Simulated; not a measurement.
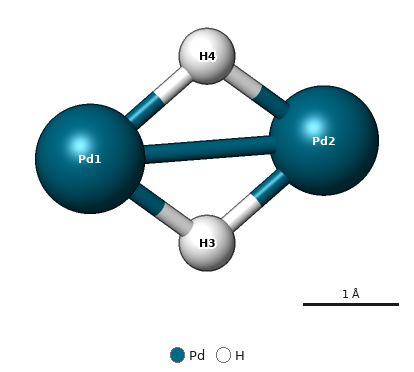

**Figure 1.** The input geometry (ball-and-stick view, seen at a tilt; atoms are numbered from 1 in the order of the input). Sticks mark near contacts. Bond lengths as drawn: H–Pd 1.66 Å and Pd–Pd 2.64 Å.

**Single-point calculation of Pd₂H₂ (charge −1)**

System: Pd₂H₂, charge −1, multiplicity 2.
Method: UKS PBE0-D4/def2-TZVPD.

The geometry comes from this level: r2SCAN-D4/def2-TZVP.

Input file:
```yaml
crystal:
  periodic: [false, false, false]
  atoms:
    - {symbol: Pd, position_ang: [0.668053, -0.495813, 1.025394]}
    - {symbol: Pd, position_ang: [-0.668043, 0.495849, -1.025417]}
    - {symbol: H, position_ang: [0.339875, -0.744776, -0.581686]}
    - {symbol: H, position_ang: [-0.339874, 0.744740, 0.581708]}
basis:
  gaussian: {orbitals: def2-TZVPD}
total_charge: -1
magnetization: {spin_polarized: true, initial_magnetization: 1}
hamiltonian: {xc: pbe0, dispersion: d4}
output: {orbitals: {seedname: orbitals}}
```

Run on 4 threads of Arm Neoverse V1, 23 GiB of memory available, shared host.

Launched with:
```bash
dft run in.yaml --threads 4 --pin off --events-out ev --progress --plain --max-ram 3916MiB
```

Log:
```
Functional definition: PBE0
  name "PBE0"
  cite "Adamo & Barone, J. Chem. Phys. 110, 6158 (1999) doi:10.1063/1.478522"
  cite "Perdew, Burke & Ernzerhof, Phys. Rev. Lett. 77, 3865 (1996) doi:10.1103/PhysRevLett.77.3865"
  parent pbe
  parameter a = 0.25
  parameter kappa = 0.804
  parameter beta = 0.06672455060314922
  exchange = (1 - a)*pbe_x(kappa = kappa, mu = beta*pi^2/3) + a*exact_x
  correlation = pbe_c(beta = beta)
912 factors; their error is unknown
mean field evaluation 1: about -6992.9472 eV, gradient 8.7e0 eV
mean field evaluation 2: about -6992.6151 eV, gradient 1.6e1 eV
mean field evaluation 4: about -6993.4262 eV, gradient 1.2e0 eV
mean field evaluation 8: about -6993.4317 eV, gradient 6.8e-2 eV
mean field evaluation 16: about -6993.5408 eV, gradient 2.1e-4 eV
mean field evaluation 32: about -6993.2636 eV, gradient 3.0e0 eV
mean field -6993.54078122 eV, -257.0078833177 hartree, gradient 1.5e-5 eV, S^2 0.756855; 5 other end points of the search recorded, 0 dependent functions left out
reference -6993.54080729 eV, -257.0078842758 hartree; 20, 19 occupied and 78, 79 virtual orbitals, 912 factors
Total energy: -6993.66812987 eV, -257.0125632943 hartree
```

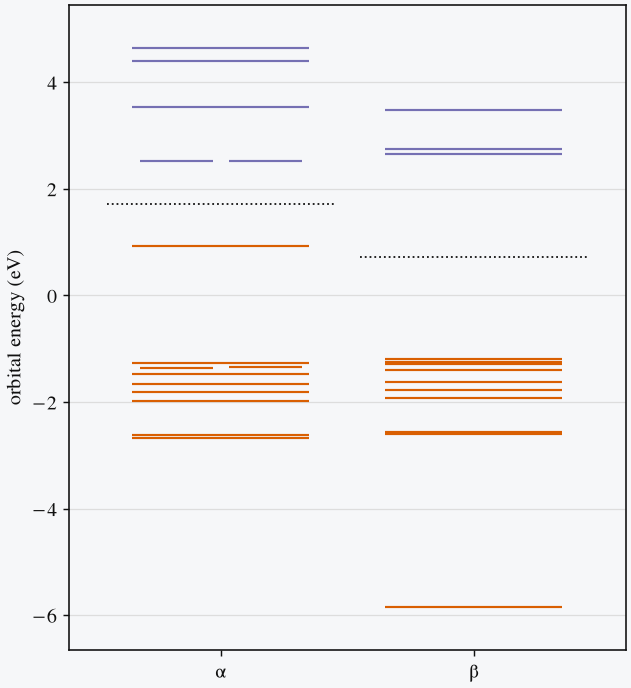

**Figure 2.** Orbital energies near the frontier for α and β spins; the dotted line parts filled from empty levels, and levels within 0.02 eV of each other stand side by side. α: highest filled 0.92 eV, lowest empty 2.52 eV, 1.60 eV apart; β: highest filled −1.20 eV, lowest empty 2.64 eV, 3.84 eV apart.

Summary:

| quantity | value |
| --- | --- |
| outcome | converged |
| total energy | −6993.6681 eV |
| mean-field energy | −6993.5408 eV |
| dispersion energy | −0.1273 eV |
| ⟨S²⟩ | 0.757 |
| SCF solution under orbital rotations | stable |
| HOMO (either spin) | 0.92 eV |
| LUMO (either spin) | 2.52 eV |
| wall time | 3.4 s (CPU time 12 s) |
| peak memory | 0.23 GiB |

The highest filled orbital lies above zero: either the extra electron isn't bound at this level, or the self-interaction error of the functional lifts the level.
